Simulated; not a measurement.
# H_Al (+2) in a 64-atom cell of AlH3 (R-3c)

Wanted: the geometry of H_Al at charge +2 in AlH3 (R-3c), and the states that it brings. We take a cell of 64 host atoms with 1 Al taken out and 1 H put in.

Calculated with an electronic-structure code; plane-wave PAW DFT, LDA and r2SCAN; relaxation and single points of a defect supercell at fixed charge in a uniform background.

### 1. Set-up

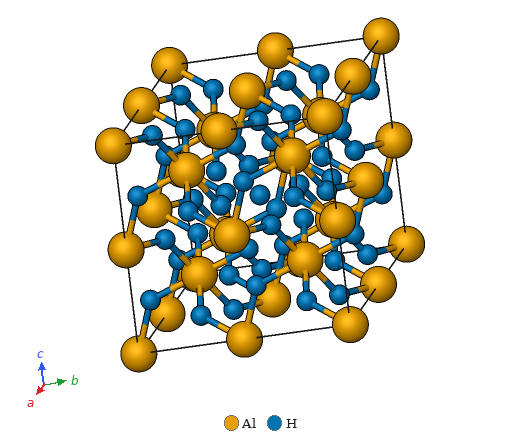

Start, viewed slightly off an axis; aluminium orange, hydrogen blue. Bonds to atoms that aren't drawn are left out. Some periodic images of atoms are drawn too.

The cell holds 64 atoms: 15 Al and 49 H. Cell: a = 9.236 Å, b = 9.236 Å, c = 9.236 Å, α = 55.4°, β = 55.4°, γ = 55.4°. It derives from AlH3 (space group R-3c). Nearest the centre at fractional (0.500, 0.500, 0.500): H58 at 0.00 Å, H56 at 1.71 Å, H13 at 1.71 Å, H23 at 1.71 Å, H38 at 1.71 Å, H28 at 1.71 Å, H43 at 1.71 Å, H39 at 3.04 Å. The cell carries charge +2.

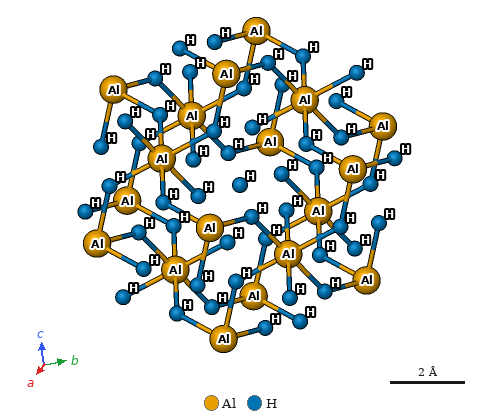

The atoms within 5 Å of the centre.

As a file:

```xyz
64
Lattice="4.2944 2.4794 7.7916 -4.2944 2.4794 7.7916 0.0000 -4.9587 7.7916" Properties=species:S:1:pos:R:3 pbc="T T T"
Al    0.0000    0.0000    5.8437
Al    0.0000    0.0000    0.0000
H    -0.7360    1.2045    4.8698
H     1.4112    0.0352    4.8698
H     0.6751    1.2397    6.8177
H    -1.4112   -0.0352    6.8177
H     0.7360   -1.2045    6.8177
H    -0.6751   -1.2397    4.8698
Al    0.0000   -2.4794    9.7396
Al    0.0000   -2.4794    3.8958
H    -0.7360   -1.2748    8.7656
H     1.4112   -2.4442    8.7656
H     0.6751   -1.2397   10.7135
H    -1.4112   -2.5145   10.7135
H     0.7360   -3.6839   10.7135
H    -0.6751   -3.7190    8.7656
Al   -2.1472    1.2397    9.7396
Al   -2.1472    1.2397    3.8958
H    -2.8832    2.4442    8.7656
H    -0.7360    1.2748    8.7656
H    -1.4720    2.4794   10.7135
H    -3.5584    1.2045   10.7135
H    -1.4112    0.0352   10.7135
H    -2.8223    0.0000    8.7656
Al   -2.1472   -1.2397   13.6354
Al   -2.1472   -1.2397    7.7916
H    -2.8832   -0.0352   12.6614
H    -0.7360   -1.2045   12.6614
H    -1.4720    0.0000   14.6093
H    -3.5584   -1.2748   14.6093
H    -1.4112   -2.4442   14.6093
H    -2.8223   -2.4794   12.6614
Al    2.1472    1.2397    9.7396
Al    2.1472    1.2397    3.8958
H     1.4112    2.4442    8.7656
H     3.5584    1.2748    8.7656
H     2.8223    2.4794   10.7135
H     0.7360    1.2045   10.7135
H     2.8832    0.0352   10.7135
H     1.4720    0.0000    8.7656
Al    2.1472   -1.2397   13.6354
Al    2.1472   -1.2397    7.7916
H     1.4112   -0.0352   12.6614
H     3.5584   -1.2045   12.6614
H     2.8223    0.0000   14.6093
H     0.7360   -1.2748   14.6093
H     2.8832   -2.4442   14.6093
H     1.4720   -2.4794   12.6614
Al    0.0000    2.4794   13.6354
Al    0.0000    2.4794    7.7916
H    -0.7360    3.6839   12.6614
H     1.4112    2.5145   12.6614
H     0.6751    3.7190   14.6093
H    -1.4112    2.4442   14.6093
H     0.7360    1.2748   14.6093
H    -0.6751    1.2397   12.6614
Al    0.0000    0.0000   17.5312
H     0.0000    0.0000   11.6875
H    -0.7360    1.2045   16.5572
H     1.4112    0.0352   16.5572
H     0.6751    1.2397   18.5052
H    -1.4112   -0.0352   18.5052
H     0.7360   -1.2045   18.5052
H    -0.6751   -1.2397   16.5572
```

Known beforehand: the electronic dielectric constant, (5.15, 5.15, 5.35), and the static one, (11.67, 11.67, 14.54), computed on the host (DFPT, LDA).

The cell's shortest repeat is 8.6 Å.

### 2. Relaxation, LDA

Each atom starts 0.03 Å or so off its site in a random direction: a symmetric start keeps its symmetry, and would miss off-centre moves and Jahn–Teller distortions. Forces are taken at the zone centre alone. The cell holds 2 electrons fewer than the neutral one, with a uniform background that keeps it neutral on the whole.

File qp2.relax/input.yaml:

```yaml
crystal:
  lattice:
    - [2.14718722, 1.23967914, 3.89582123]
    - [-2.14718722, 1.23967914, 3.89582123]
    - [0.0, -2.47935823, 3.89582125]
  atoms:
    - { symbol: Al, position: [0.5, 0.5, 0.5] }
    - { symbol: Al, position: [0.0, 0.0, 0.0] }
    - { symbol: H, position: [0.40721507, 0.75, 0.09278493] }
    - { symbol: H, position: [0.75, 0.09278493, 0.40721507] }
    - { symbol: H, position: [0.90721507, 0.59278493, 0.25] }
    - { symbol: H, position: [0.25, 0.90721507, 0.59278493] }
    - { symbol: H, position: [0.59278493, 0.25, 0.90721507] }
    - { symbol: H, position: [0.09278493, 0.40721507, 0.75] }
  supercell: [2, 2, 2]
  defects: [{ substitution: { at: 57, symbol: H } }]
total_charge: 2
basis:
  ecutwfc: 420
  xc_grid: 2
hamiltonian:
  xc: lda
kpoints:
  mp_grid: { grid: [1, 1, 1] }
scf:
  occupations: { method: fixed }
  max_iter: 60
output:
  forces: true
  charged_corrections:
    epsilon: [5.15, 5.15, 5.35]
    static_epsilon: [11.67, 11.67, 14.54]
relax:
  f_tol: 0.02
  max_steps: 80
  random_displacement: { amplitude: 0.03, seed: 6346 }
checkpoint:
  write: "../qp2.relax.run"
  compress: false
  write_wavefunctions: true
  write_every: 100000
```

Started as:

```bash
$ dft run input.yaml --threads 2 --pin off --max-ram 3768MiB --backend cpu --events-out ev --progress --plain --runs-dir out
```

Numbers of over 12 decimals in the logs are rounded to 6 here.

The log of the run:

```text
[... repeated set-up lines and file paths are left out, and long positions are rounded to six places ...]
Engine: dft, aarch64-unknown-linux-gnu
Pseudopotentials: kind: paw
Pseudopotential: Al, paw, valence charge 3, recommended cutoff 420 eV (normal), Al.paw
Pseudopotential: H, paw, valence charge 1, recommended cutoff 420 eV (normal), H.paw
Functional definition: SPW92
  exchange = slater_x
  correlation = pw_c
Crystal: 64 atoms, lattice volume = 497.759 Å³
Basis set: ecut = 420 eV, 9777 PW (Γ), exchange–correlation on 128×128×128 points (8 copies of the dense FFT grid, shifted against one another)
Bands: 110, of which v1, the nominal top of the filled ones, is band 46 counted from 1 (45 counted from 0)
Symmetry: 1 space group operations
k-points: 1
Non-local potential: Al, projectors of the file, l = 0: 2, l = 1: 2, l = 2: 1
Non-local potential: H, projectors of the file, l = 0: 2, l = 1: 1
PAW form: soft (Blöchl's): semilocal exchange-correlation on the pseudo side does not see the compensation charge
PAW frozen core: Al, regenerated for the run's functional, and the local potential with it (the file was generated under x = pbe(κ = 0.804, μ = 0.219515), c = pbe(β = 0.066725))
PAW one-centre angular grid: Al, 110 points (default); XC on 64 Gauss nodes
PAW one-centre angular grid: H, 110 points (default); XC on 64 Gauss nodes
Initial density: superposition of atomic densities (neutral atoms scaled as one to the charged cell's electrons: chi_scale 0, normalization atom), corrected by the library's trained network
Initial wavefunctions: pseudopotential atomic-orbital guess
Functional: x = slater, c = lda
SCF iter   1: F=—  HF=-8455.278174 eV  |F-HF|=—  |Δ(HF+E_count)|=         —  Δρ=2.26e-2  dr2=7.67e0  ethr=1.77e-3  ⟨swp⟩=4.0  Hψ=361  notcnv=0  defer=62
preconditioner: auto → Resta (q_TF=auto, 2.059 Å⁻¹)  ε∞=2.9  [insulator: Δε(μ)=0.482 eV  Ē_g=11.510 eV  n_scr=64 (ndim 8)  ℏωp=16.0 eV  f_vac=0.000  ε∞_Penn≈2.9]
SCF iter   2: F=—  HF=-8453.556028 eV  |F-HF|=—  |Δ(HF+E_count)|=    1.72e0  Δρ=1.05e-2  dr2=8.96e-1  ethr=1.77e-3  ⟨swp⟩=2.0  Hψ=132  notcnv=0  defer=62
SCF iter   3: F=—  HF=-8453.476991 eV  |F-HF|=—  |Δ(HF+E_count)|=   7.90e-2  Δρ=8.06e-3  dr2=6.90e-1  ethr=9.74e-4  ⟨swp⟩=2.0  Hψ=119  notcnv=0  defer=62
SCF iter   4: F=—  HF=-8453.405488 eV  |F-HF|=—  |Δ(HF+E_count)|=   7.15e-2  Δρ=2.94e-3  dr2=4.76e-2  ethr=7.50e-4  ⟨swp⟩=2.0  Hψ=56  notcnv=0  defer=61
SCF iter   5: F=—  HF=-8453.397344 eV  |F-HF|=—  |Δ(HF+E_count)|=   8.14e-3  Δρ=1.23e-3  dr2=1.45e-2  ethr=5.17e-5  ⟨swp⟩=3.0  Hψ=90  notcnv=0  defer=62
SCF iter   6: F=—  HF=-8453.396602 eV  |F-HF|=—  |Δ(HF+E_count)|=   7.42e-4  Δρ=9.32e-4  dr2=1.08e-2  ethr=1.58e-5  ⟨swp⟩=2.0  Hψ=58  notcnv=0  defer=62
SCF iter   7: F=—  HF=-8453.395851 eV  |F-HF|=—  |Δ(HF+E_count)|=   7.51e-4  Δρ=3.48e-4  dr2=1.15e-3  ethr=1.18e-5  ⟨swp⟩=1.0  Hψ=50  notcnv=0  defer=61
SCF iter   8: F=—  HF=-8453.395992 eV  |F-HF|=—  |Δ(HF+E_count)|=   1.41e-4  Δρ=1.44e-4  dr2=2.13e-4  ethr=1.25e-6  ⟨swp⟩=1.0  Hψ=110  notcnv=0  defer=61
SCF iter   9: F=—  HF=-8453.395979 eV  |F-HF|=—  |Δ(HF+E_count)|=   1.37e-5  Δρ=4.03e-5  dr2=1.32e-5  ethr=2.31e-7  ⟨swp⟩=2.0  Hψ=51  notcnv=0  defer=61
SCF iter  10: F=-8453.395978 eV  HF=-8453.395979 eV  |F-HF|=3.75e-7  |Δ(HF+E_count)|=   5.49e-8  Δρ=1.40e-5  dr2=1.27e-6  ethr=1.09e-8  ⟨swp⟩=4.0  Hψ=206  notcnv=0
SCF 1 converged in 10 iterations: F = -8453.395978 eV  dr2 = 1.27e-6
  greatest PAW one-centre occupation: 0.396 electrons in one spin orbital (limit 2), on the Al atom at site 40 (counted from 0), in its partial waves of l = 0
relax step   1: F+E_penalty+E_count = -8453.39597822 eV  Δ(F+E_penalty+E_count) = +0.000e0 eV  max|allowed force component| = 8.516e-1 eV/Å  Δτ_max = 0.0000 Å  (10 SCF iters, dr2 threshold 1.00e-5 eV, accepted)
[... the SCF cycles and remarks between the steps are left out from here to the last step ...]
relax step   2: F+E_penalty+E_count = -8454.69907741 eV  Δ(F+E_penalty+E_count) = -1.303e0 eV  max|allowed force component| = 8.112e-1 eV/Å  Δτ_max = 0.1949 Å  (7 SCF iters, dr2 threshold 4.53e-5 eV, accepted)
relax step   3: F+E_penalty+E_count = -8455.82190300 eV  Δ(F+E_penalty+E_count) = -1.123e0 eV  max|allowed force component| = 8.649e-1 eV/Å  Δτ_max = 0.1949 Å  (6 SCF iters, dr2 threshold 4.11e-5 eV, accepted)
relax step   4: F+E_penalty+E_count = -8456.44232923 eV  Δ(F+E_penalty+E_count) = -6.204e-1 eV  max|allowed force component| = 8.995e-1 eV/Å  Δτ_max = 0.1952 Å  (6 SCF iters, dr2 threshold 1.00e-4 eV, accepted)
relax step   5: F+E_penalty+E_count = -8457.17496340 eV  Δ(F+E_penalty+E_count) = -7.326e-1 eV  max|allowed force component| = 9.889e-1 eV/Å  Δτ_max = 0.1955 Å  (6 SCF iters, dr2 threshold 1.00e-4 eV, accepted)
relax step   6: F+E_penalty+E_count = -8457.97388976 eV  Δ(F+E_penalty+E_count) = -7.989e-1 eV  max|allowed force component| = 1.396e0 eV/Å  Δτ_max = 0.1949 Å  (5 SCF iters, dr2 threshold 1.00e-4 eV, accepted)
relax step   7: F+E_penalty+E_count = -8458.76176782 eV  Δ(F+E_penalty+E_count) = -7.879e-1 eV  max|allowed force component| = 1.756e0 eV/Å  Δτ_max = 0.1928 Å  (5 SCF iters, dr2 threshold 1.00e-4 eV, accepted)
relax step   8: F+E_penalty+E_count = -8459.57544622 eV  Δ(F+E_penalty+E_count) = -8.137e-1 eV  max|allowed force component| = 1.485e0 eV/Å  Δτ_max = 0.1939 Å  (5 SCF iters, dr2 threshold 1.00e-4 eV, accepted)
relax step   9: F+E_penalty+E_count = -8460.51726053 eV  Δ(F+E_penalty+E_count) = -9.418e-1 eV  max|allowed force component| = 1.761e0 eV/Å  Δτ_max = 0.1953 Å  (5 SCF iters, dr2 threshold 1.00e-4 eV, accepted)
relax step  10: F+E_penalty+E_count = -8461.32721307 eV  Δ(F+E_penalty+E_count) = -8.100e-1 eV  max|allowed force component| = 1.106e0 eV/Å  Δτ_max = 0.1906 Å  (4 SCF iters, dr2 threshold 1.00e-4 eV, accepted)
relax step  11: F+E_penalty+E_count = -8461.72268175 eV  Δ(F+E_penalty+E_count) = -3.955e-1 eV  max|allowed force component| = 1.197e0 eV/Å  Δτ_max = 0.1950 Å  (4 SCF iters, dr2 threshold 1.00e-4 eV, accepted)
relax step  12: F+E_penalty+E_count = -8462.20001353 eV  Δ(F+E_penalty+E_count) = -4.773e-1 eV  max|allowed force component| = 6.269e-1 eV/Å  Δτ_max = 0.1951 Å  (5 SCF iters, dr2 threshold 1.00e-4 eV, accepted)
relax step  13: F+E_penalty+E_count = -8462.59938884 eV  Δ(F+E_penalty+E_count) = -3.994e-1 eV  max|allowed force component| = 9.404e-1 eV/Å  Δτ_max = 0.2000 Å  (5 SCF iters, dr2 threshold 1.00e-4 eV, accepted)
relax step  14: F+E_penalty+E_count = -8462.82857683 eV  Δ(F+E_penalty+E_count) = -2.292e-1 eV  max|allowed force component| = 6.136e-1 eV/Å  Δτ_max = 0.1946 Å  (4 SCF iters, dr2 threshold 1.00e-4 eV, accepted)
relax step  15: F+E_penalty+E_count = -8462.95036983 eV  Δ(F+E_penalty+E_count) = -1.218e-1 eV  max|allowed force component| = 3.502e-1 eV/Å  Δτ_max = 0.2000 Å  (4 SCF iters, dr2 threshold 1.00e-4 eV, accepted)
relax step  16: F+E_penalty+E_count = -8463.03742276 eV  Δ(F+E_penalty+E_count) = -8.705e-2 eV  max|allowed force component| = 1.827e-1 eV/Å  Δτ_max = 0.1950 Å  (4 SCF iters, dr2 threshold 4.00e-5 eV, accepted)
relax step  17: F+E_penalty+E_count = -8463.10791224 eV  Δ(F+E_penalty+E_count) = -7.049e-2 eV  max|allowed force component| = 2.316e-1 eV/Å  Δτ_max = 0.1953 Å  (5 SCF iters, dr2 threshold 9.08e-6 eV, accepted)
relax step  18: F+E_penalty+E_count = -8463.16248348 eV  Δ(F+E_penalty+E_count) = -5.457e-2 eV  max|allowed force component| = 2.370e-1 eV/Å  Δτ_max = 0.1961 Å  (5 SCF iters, dr2 threshold 1.46e-5 eV, accepted)
relax step  19: F+E_penalty+E_count = -8463.20229647 eV  Δ(F+E_penalty+E_count) = -3.981e-2 eV  max|allowed force component| = 1.607e-1 eV/Å  Δτ_max = 0.2000 Å  (4 SCF iters, dr2 threshold 5.62e-5 eV, accepted)
relax step  20: F+E_penalty+E_count = -8463.21388076 eV  Δ(F+E_penalty+E_count) = -1.158e-2 eV  max|allowed force component| = 3.484e-1 eV/Å  Δτ_max = 0.1947 Å  (5 SCF iters, dr2 threshold 1.19e-5 eV, accepted)
relax step  21: F+E_penalty+E_count = -8463.22207500 eV  Δ(F+E_penalty+E_count) = -8.194e-3 eV  max|allowed force component| = 1.251e-1 eV/Å  Δτ_max = 0.0761 Å  (4 SCF iters, dr2 threshold 5.58e-5 eV, accepted)
relax step  22: F+E_penalty+E_count = -8463.17478849 eV  Δ(F+E_penalty+E_count) = +4.729e-2 eV  max|allowed force component| = 2.263e-1 eV/Å  Δτ_max = 0.2000 Å  (5 SCF iters, dr2 threshold 2.02e-6 eV, rejected (line search))
relax step  23: F+E_penalty+E_count = -8463.22253331 eV  Δ(F+E_penalty+E_count) = -4.583e-4 eV  max|allowed force component| = 6.850e-2 eV/Å  Δτ_max = 0.0975 Å  (6 SCF iters, accepted)
relax step  24: F+E_penalty+E_count = -8463.21516249 eV  Δ(F+E_penalty+E_count) = +7.371e-3 eV  max|allowed force component| = 1.063e-1 eV/Å  Δτ_max = 0.0448 Å  (5 SCF iters, dr2 threshold 6.05e-7 eV, rejected (line search))
relax step  25: F+E_penalty+E_count = -8463.22420104 eV  Δ(F+E_penalty+E_count) = -1.668e-3 eV  max|allowed force component| = 1.644e-2 eV/Å  Δτ_max = 0.0217 Å  (5 SCF iters, accepted)
relax step  26: F+E_penalty+E_count = -8463.22449859 eV  Δ(F+E_penalty+E_count) = -2.975e-4 eV  max|allowed force component| = 4.561e-2 eV/Å  Δτ_max = 0.0253 Å  (5 SCF iters, accepted)
relax step  27: F+E_penalty+E_count = -8463.22351143 eV  Δ(F+E_penalty+E_count) = +9.872e-4 eV  max|allowed force component| = 6.539e-2 eV/Å  Δτ_max = 0.0183 Å  (5 SCF iters, rejected (line search))
SCF iter   1: F=—  HF=-8463.224862 eV  |F-HF|=—  |Δ(HF+E_count)|=         —  Δρ=6.52e-4  dr2=1.39e-3  ethr=1.66e-5  ⟨swp⟩=4.0  Hψ=200  notcnv=0  defer=62
SCF iter   2: F=—  HF=-8463.224567 eV  |F-HF|=—  |Δ(HF+E_count)|=   2.94e-4  Δρ=3.21e-4  dr2=3.34e-4  ethr=1.51e-6  ⟨swp⟩=1.0  Hψ=118  notcnv=0  defer=60
SCF iter   3: F=—  HF=-8463.224480 eV  |F-HF|=—  |Δ(HF+E_count)|=   8.78e-5  Δρ=1.78e-5  dr2=1.56e-6  ethr=3.63e-7  ⟨swp⟩=2.0  Hψ=98  notcnv=0  defer=57
SCF iter   4: F=—  HF=-8463.224658 eV  |F-HF|=—  |Δ(HF+E_count)|=   1.78e-4  Δρ=4.03e-6  dr2=9.55e-8  ethr=1.09e-10  ⟨swp⟩=4.0  Hψ=252  notcnv=0
SCF iter   5: F=-8463.224658 eV  HF=-8463.224658 eV  |F-HF|=3.09e-10  |Δ(HF+E_count)|=   1.97e-8  Δρ=6.98e-7  dr2=3.92e-9  ethr=1.04e-10  ⟨swp⟩=2.0  Hψ=216  notcnv=0
SCF 28 converged in 5 iterations: F = -8463.224658 eV  dr2 = 3.92e-9
relax step  28: F+E_penalty+E_count = -8463.22465803 eV  Δ(F+E_penalty+E_count) = -1.594e-4 eV  max|allowed force component| = 1.819e-2 eV/Å  Δτ_max = 0.0087 Å  (5 SCF iters, accepted)
NSCF: frozen V_eff on 1 k-points
the band table was solved once a step of the walk had ended and its energy, with any forces and stress, was formed, with the checks that follow a solve (733 applications of the Hamiltonian). They found nothing against the state; [...]
SCF converged after 5 iterations
Free energy (F): -8463.224658 eV
Harris-Foulkes:  -8463.224658 eV  (|F-HF|=3.09e-10)
Internal energy: -8463.224658 eV  (E = F + TS)
E sigma→0 (E₀):  -8463.224658 eV
Fermi energy:    1.409552 eV
--- Per-component energies (eV) ---
  E_band       = -185.928314
  E_kinetic    = 1009.558338
  E_local      = -716.654683  (includes V_loc(G=0)·N_el)
  E_nonlocal   = 219.400976
  E_hartree    = 188.797764
  E_xc         = -1009.566484
  E_vxc        = -988.276359  (∫ρ·V_xc dr)
  E_paw        = -6670.111467  (= ΣΔE_a)
  E_vpaw       = -87.492115  (= ΣTr[D̂ρ^β])
  E_aug_tail   = -0.060011  (compensation charges beyond the density's cutoff)
  E_ewald      = -1485.424839
  E_core_change = 0.835748  (= ΣΔE_core)
  E_smearing   = -0.000000  (= −TS)
  E_closure    = 0.000000  (closes the sum)
  E_deformation_potential = 21.109812  (in the stress; not in F)
  Σ components = -8463.224658   (vs F -8463.224658, Δ=0.00e0)
--- Forces (eV/Å), atoms counted from 1 ---
  atom   1  Al     0.00022150     0.00004612    -0.00035371
  atom   2  Al    -0.00024533    -0.00101941    -0.00011514
  [... 10 atoms left out ...]
  atom  13  H      0.00654590    -0.00472360     0.00156327
  [... 9 atoms left out ...]
  atom  23  H      0.00214519    -0.00081072     0.00061106
  [... 3 atoms left out ...]
  atom  27  H     -0.00040299     0.00060805    -0.00036030
  atom  28  H      0.00084932    -0.00969146     0.01524236
  [... 9 atoms left out ...]
  atom  38  H     -0.00591718    -0.00463325    -0.00413265
  atom  39  H      0.00016351     0.00023707     0.00047313
  [... 3 atoms left out ...]
  atom  43  H     -0.00617521     0.00413400    -0.00010757
  [... 8 atoms left out ...]
  atom  52  H      0.00045042     0.00019036    -0.00046040
  [... 3 atoms left out ...]
  atom  56  H      0.00110326     0.01005101    -0.01819203
  [... 1 atom left out ...]
  atom  58  H      0.00163748     0.00299790     0.00543853
  [... 6 atoms left out ...]
  max |Σ_I F_I| component: 2.24e-5 eV/Å
--- Charged-cell corrections in eV (Makov–Payne, q = +2.000 e, ε = [11.670, 11.670, 14.540]) ---
  F (periodic)     = -8463.224658  (uncorrected; the corrections below are reported, never added to it)
  E_corr1          = +0.835818  (monopole, q²α_M/2ε̄L, of the cell on which ε is isotropic)
  F Makov-Payne    = -8462.388840  (F + E_corr1; no measured alignment; for a localised charge, not one spread in a band: unchecked)
  no potential alignment in this run, which stands beside a crystal: run the host's input off dft write-host-input, and read the two finished runs by dft place-levels (neither reads a slab, a wire or a sheet, whose cell leaves a vacuum)
--- Band table (eV) ---
  k-point 0: bands = ["-7.9265", "-6.2139", "-6.0542", "-5.7283", [... 102 left out ...] "12.8313", "13.0224", "13.1501", "13.2167"]
--- Relaxed structure (28 steps of the walk, 25 accepted, 0 SCFs on fresh bases) ---
  F+E_penalty+E_count = -8463.22465803 eV   max|allowed force component| = 1.819e-2 eV/Å
  atoms:
    - { symbol: Al, position: [0.248929, 0.249867, 0.255945] }
    - { symbol: Al, position: [0.015375, -0.015118, 0.025128] }
    [... 10 atoms left out ...]
    - { symbol: H, position: [0.416756, 0.367595, 0.586275] }
    [... 9 atoms left out ...]
    - { symbol: H, position: [0.297131, 0.603311, 0.468436] }
    [... 3 atoms left out ...]
    - { symbol: H, position: [0.205357, 0.865707, 0.556795] }
    - { symbol: H, position: [0.524726, 0.717818, 0.348140] }
    [... 9 atoms left out ...]
    - { symbol: H, position: [0.667542, 0.474401, 0.272330] }
    - { symbol: H, position: [0.787178, 0.133928, 0.462452] }
    [... 3 atoms left out ...]
    - { symbol: H, position: [0.477290, 0.266247, 0.643344] }
    [... 8 atoms left out ...]
    - { symbol: H, position: [0.865409, 0.547606, 0.211919] }
    [... 3 atoms left out ...]
    - { symbol: H, position: [0.531072, 0.712249, 0.434397] }
    [... 1 atom left out ...]
    - { symbol: H, position: [0.571371, 0.471448, 0.295155] }
    [... 6 atoms left out ...]
```

It took 47 s on 2 threads of Arm Neoverse V2, shared host; peak memory 0.48 GiB.

(Continued in part 2 of 2.)

[Logs are printed without paths, hosts, clocks, repeated set-up lines and the standing remarks that a program may print on its own settings, such as how far it seeks lower states.]

[Hosts, paths, dates, database ids (printed as entryN), source tags and the programs' standing remarks are cut or masked in the printed files.]

[A defect's name tells the site on which it was built; relaxed atoms can leave that site.]

[For some hosts the program warned that the k-mesh of the response run may be too coarse for force constants and the static dielectric constant; such warnings are not shown here.]
